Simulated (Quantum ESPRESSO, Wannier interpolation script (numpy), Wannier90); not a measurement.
# Rh: spin Hall conductivity from Wannier functions, part 2 of 3

How well does Rh turn a charge current into a spin current?

Quantum ESPRESSO and Wannier90; PBE, plane waves, spinors with spin–orbit coupling; Wannier interpolation.

So far. Step 2 (SCF on spinors): The run, held to time reversal, converged; its Fermi energy lies at 22.79 eV on this program's zero.

The database entry behind the starting cell differs from later determinations by our own check (an axis about 0.2 % short against later determinations), so it need not match the best structure at ambient conditions.

## 7. Check of the interpolation

Level of this step: PBE plane-wave DFT on spinors with spin-orbit coupling, PseudoDojo norm-conserving fully relativistic potentials; Wannier interpolation (Wannier90).

Before any sum the model is held against the path.

w.win reads:

```
(the same file with)
geninterp = true
```

Launch:

```
$ OMP_NUM_THREADS=1 postw90.x w > geninterp.out
```

What it wrote:

```text
[excerpt: banners, tables of k-points and intermediate centres left out]
                                    SYSTEM
                                    ------
                              Lattice Vectors (Ang)
                    a_1     0.000000   1.897850   1.897850
                    a_2     1.897850   0.000000   1.897850
                    a_3     1.897850   1.897850   0.000000
                   Unit Cell Volume:      13.67148  (Ang^3)
                        Reciprocal-Space Vectors (Ang^-1)
                    b_1    -1.655343   1.655343   1.655343
                    b_2     1.655343  -1.655343   1.655343
                    b_3     1.655343   1.655343  -1.655343
 *----------------------------------------------------------------------------*
 |   Site       Fractional Coordinate          Cartesian Coordinate (Ang)     |
 +----------------------------------------------------------------------------+
 | rh   1   0.00000   0.00000   0.00000   |    0.00000   0.00000   0.00000    |
 *----------------------------------------------------------------------------*
 *-------------------------------- POSTW90 -----------------------------------*
 |  Number of Wannier Functions               :                18             |
 |  Number of electrons per state             :                 1             |
 |  Scissor shift applied to conduction bands :             0.000             |
 |  Number of valence bands                   :       not defined             |
 |  Fermi energy (eV)                         :             0.000             |
 |  Output verbosity (1=low, 5=high)          :                 1             |
 |  Timing Level (1=low, 5=high)              :                 1             |
 |  Optimisation (0=memory, 3=speed)          :                 3             |
[... cut ...]
 |  Global interpolation k-points defined     :                 F             |
 *----------------------------------------------------------------------------*
 *----------------------------------------------------------------------------*
 *------------------------Generic Band Interpolation--------------------------*
 |  Compute Properties at given k-points      :                 T             |
 |  Calculate band gradients                  :                 F             |
 |  Write data into a single file             :                 T             |
 *----------------------------------------------------------------------------*
 *---------------------------------- K-MESH ----------------------------------*
 +----------------------------------------------------------------------------+
 |                    Distance to Nearest-Neighbour Shells                    |
 |                    ------------------------------------                    |
 |          Shell             Distance (Ang^-1)          Multiplicity         |
 |          -----             -----------------          ------------         |
 +----------------------------------------------------------------------------+
 | The b-vectors are chosen automatically                                     |
 | The following shells are used:                       1                     |
 +----------------------------------------------------------------------------+
 |                        Shell   # Nearest-Neighbours                        |
 |                        -----   --------------------                        |
 |                          1               8                                 |
 +----------------------------------------------------------------------------+
 | Completeness relation is fully satisfied [Eq. (B1), PRB 56, 12847 (1997)]  |
 +----------------------------------------------------------------------------+
 |                  b_k Vectors (Ang^-1) and Weights (Ang^2)                  |
 |                  ----------------------------------------                  |
 |            No.         b_k(x)      b_k(y)      b_k(z)        w_b           |
 |            ---        --------------------------------     --------        |
 +----------------------------------------------------------------------------+
 |                           b_k Directions (Ang^-1)                          |
 |                           -----------------------                          |
 |            No.           x           y           z                         |
 |            ---        --------------------------------                     |
 +----------------------------------------------------------------------------+
 Reading restart information from file w.chk :
 written on   at 21:47:29 ... done
 *---------------------------------------------------------------------------*
 |                      Generic Band Interpolation routines                  |
 *---------------------------------------------------------------------------*
 |                                All done.                                  |
 *---------------------------------------------------------------------------*
 All done: postw90 exiting
```

Wannier model against the run's bands. The electronic bands at the labelled points (eV, zero at the Fermi level; # counts the bands kept):

```
point     #5     #6     #7     #8     #9    #10    #11    #12
    Γ  -3.15  -3.15  -2.90  -2.90  -0.94  -0.94  -0.94  -0.94
    X   0.56   0.56   0.94   0.94   1.20   1.20   3.76   3.76
    U  -2.01  -2.01  -0.65  -0.65   0.44   0.44   8.55   8.55
    K  -2.01  -2.01  -0.65  -0.65   0.44   0.44   8.55   8.55
    Γ  -3.15  -3.15  -2.90  -2.90  -0.94  -0.94  -0.94  -0.94
    L  -3.00  -3.00   0.55   0.55   0.72   0.72   0.76   0.76
```

The same for DFT:

```
point     #5     #6     #7     #8     #9    #10    #11    #12
    Γ  -3.15  -3.15  -2.90  -2.90  -0.94  -0.94  -0.94  -0.94
    X   0.56   0.56   0.94   0.94   1.20   1.20   3.31   3.31
    U  -2.04  -2.04  -0.65  -0.65   0.45   0.45   7.94   7.94
    K  -2.04  -2.04  -0.65  -0.65   0.45   0.45   7.94   7.94
    Γ  -3.15  -3.15  -2.90  -2.90  -0.94  -0.94  -0.94  -0.94
    L  -3.00  -3.00   0.55   0.55   0.72   0.72   0.76   0.76
```

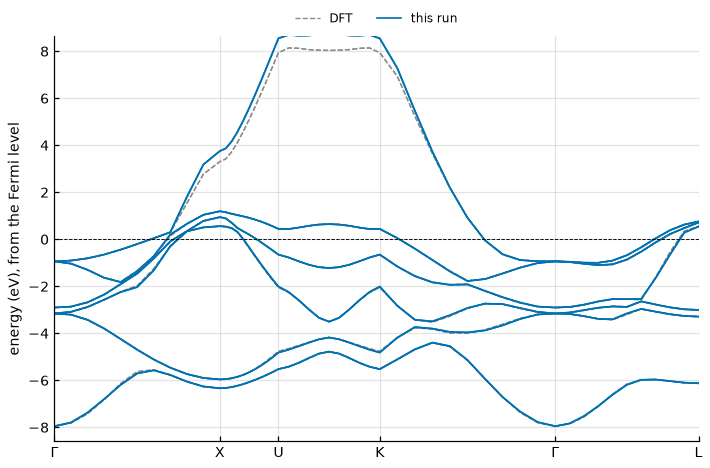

Electronic bands along the path; dashed: DFT.

Read from the output:

| Quantity | Value |
| --- | --- |
| miss along the path near the Fermi energy, r.m.s. | 0.0163 eV |
| miss along the path near the Fermi energy, largest | 0.1052 eV |

## 8. Interpolation on dense meshes

Now the model is summed over the zone. Several meshes show the convergence; the finer ones use the symmetry of the state to skip equivalent points.

A script takes Wannier90's subspace and gauge as they are, with no iterations of its own, and reads the exact spin matrices. Pairs of states closer than 0.02 eV are damped in the spin and orbital sums (the key broadening serves the optics alone). Meshes are rounded to multiples of the Wannier mesh, and the results are averaged over the point group, which imposes its zeros and equalities. 

berry.in reads:

```
seed = w
model = wannier90
reduce_mesh = true
fermi_energy = 22.79232
temperature = 300
threads = 4
electrons = 9
meshes = 42 42 42  96 96 96  144 144 144
outer_window = 14.64 65.16
frozen_window = 14.64 25.79
broadening = 0.2
```

Launch:

```
$ python berry.py berry.in
```

What it wrote:

```text
Wannier interpolation of Berry-phase quantities

 bands 38, functions 18, k-points 216 (6 6 6), neighbours 8
 states in the outer window: 30 to 36; frozen: 10 to 12
 subspace: Omega_I = 14.1592 A^2 [...]; least singular value of the projections 1.24e-01; [...]; share on the trial orbitals 0.9923
 total spread 23.0786 A^2
   n      centre (A)                     spread (A^2)
   1    0.0000    0.0000    0.0000     1.7042
   2    0.0000    0.0000    0.0000     1.7042
   3    0.0000    0.0000    0.0000     2.1009
   4    0.0000    0.0000    0.0000     2.1009
   5    0.0000    0.0000    0.0000     2.1010
   6    0.0000    0.0000    0.0000     2.1010
[...]
sums are averaged over 96 operations of the point group (48 with time reversal)
 Fermi level of the model for 9 electrons at 300 K: 22.8499 eV (+58 meV from the typed one)
 model ready after 7 s

 anomalous Hall conductivity at the Fermi level (S/cm)
   mesh            T = 0: yz          zx          xy    |  T: yz          zx          xy       seconds   points summed
   42   42   42          0.0         0.0         0.0  |         0.0         0.0         0.0      20.2     74088
   96   96   96          0.0         0.0         0.0  |         0.0         0.0         0.0       8.8     31320
  144  144  144          0.0         0.0         0.0  |         0.0         0.0         0.0      26.6     89208
 mesh 42 42 42: spin Hall z:xy x:yz y:zx    1007.1    1007.1    1007.1; orbital    5447.3    5447.3    5447.3; Nernst   0.000   0.000   0.000
 mesh 96 96 96: spin Hall z:xy x:yz y:zx    1015.0    1015.0    1015.0; orbital    5447.1    5447.1    5447.1; Nernst   0.000   0.000   0.000
 mesh 144 144 144: spin Hall z:xy x:yz y:zx    1016.0    1016.0    1016.0; orbital    5453.5    5453.5    5453.5; Nernst   0.000   0.000   0.000
 largest part removed by the averaging on the shifted mesh 42 42 42 (noise of model and mesh): ahc 0, shc 12, ohc 27

 at the Fermi level, T = 300 K: states below 9.000, density of states 1.273 /eV a cell
[...]
plasma energies xx yy zz (eV):    9.813    9.813    9.813
[...]
spin Hall conductivity ((hbar/e) S/cm); rows current, columns field
   x         0.0        0.0        0.0
             0.0        0.0     1016.0
             0.0    -1016.0        0.0
   y         0.0        0.0    -1016.0
             0.0        0.0        0.0
          1016.0        0.0        0.0
   z         0.0     1016.0        0.0
         -1016.0        0.0        0.0
             0.0        0.0        0.0
 orbital (atom-centred) Hall conductivity ((hbar/e) S/cm); rows current, columns field
   x         0.0        0.0        0.0
             0.0        0.0     5453.5
             0.0    -5453.5        0.0
   y         0.0        0.0    -5453.5
             0.0        0.0        0.0
          5453.5        0.0        0.0
   z         0.0     5453.5        0.0
         -5453.5        0.0        0.0
             0.0        0.0        0.0
[...]
done after 63 s
```

Elapsed: 63 s, on 4 threads; peak memory 0.26 GiB.

Counting electrons on the dense mesh moves the Fermi energy by +58 meV from the typed one; the mesh and smearing of the self-consistent run and the miss of the model all enter. All sums of the script use the moved value.

The model follows the run's bands within 1.5 eV of the Fermi energy to 16 meV r.m.s. and 105 meV at worst, inside the 50 and 400 meV that were set as limits.

On the meshes from coarse to fine the spin Hall component z:xy at 300 K reads 1007, 1015 and 1016 (hbar/e) S/cm. The last step changes it by under 1 %, so at the Fermi energy the sum has settled for this model.

T = 300 K, mesh [144, 144, 144]. The spin Hall conductivity, z:xy = x:yz = y:zx by shift of the Fermi energy, zero at the neutral filling:

```
shift of the Fermi energy (eV)  spin Hall conductivity, z:xy = x:yz = y:zx ((hbar/e) S/cm)
                         -1.50                                                        -179
                         -1.25                                                        -139
                         -1.00                                                        -206
                         -0.75                                                        57.6
                         -0.50                                                         253
                         -0.25                                                         493
                          0.00                                                        1016
                          0.25                                                        1480
                          0.50                                                        1361
                          0.75                                                         884
                          1.00                                                         467
                          1.25                                                         279
                          1.50                                                         218
```

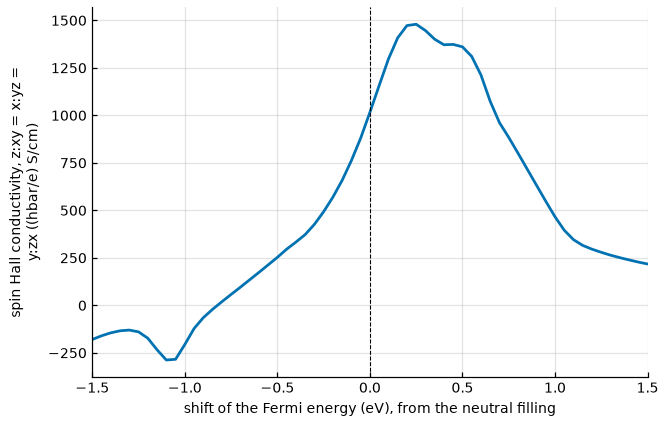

Spin Hall conductivity, z:xy = x:yz = y:zx against shift of the Fermi energy.

Lorentzian half width 0.2 eV; sound only where both levels lie in the frozen window. Interband conductivity, Re xx = Re yy = Re zz against photon energy:

```
photon energy (eV)  interband conductivity, Re xx = Re yy = Re zz (S/cm)
             0.000                                                  4158
             0.500                                                  6895
             1.000                                                  8045
             1.500                                                  8943
             2.000                                                  7375
             2.500                                                  6340
             3.000                                                  6412
             3.500                                                  4850
             4.000                                                  3036
             4.500                                                  2695
             5.000                                                  2608
             5.500                                                  2403
             6.000                                                  2531
```

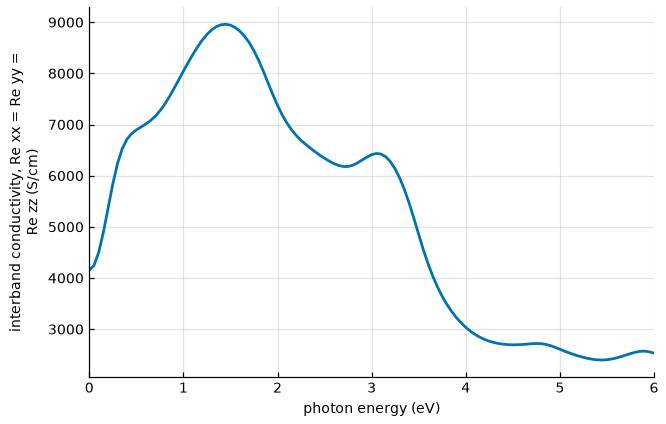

Interband conductivity, Re xx = Re yy = Re zz against photon energy.

(Part 2 of 3 ends here.)

[Logs and program files are shortened in this print: banners, set-up blocks, solver, clock and traceback lines can be left out without a mark of their own.]

[Logs are printed without paths, hosts, clocks, repeated set-up lines and the standing remarks that a program may print on its own settings, such as how far it seeks lower states.]

[Hosts, paths, dates, database ids (printed as entryN), source tags and the programs' standing remarks are cut or masked in the printed files.]

[Where a cell is said to come from a database of computed structures, the database is the Materials Project.]

[Lattice constants of own cells that a recipe calls measured were typed without a cited source.]

[This study's Quantum ESPRESSO runs used version 7.5.]
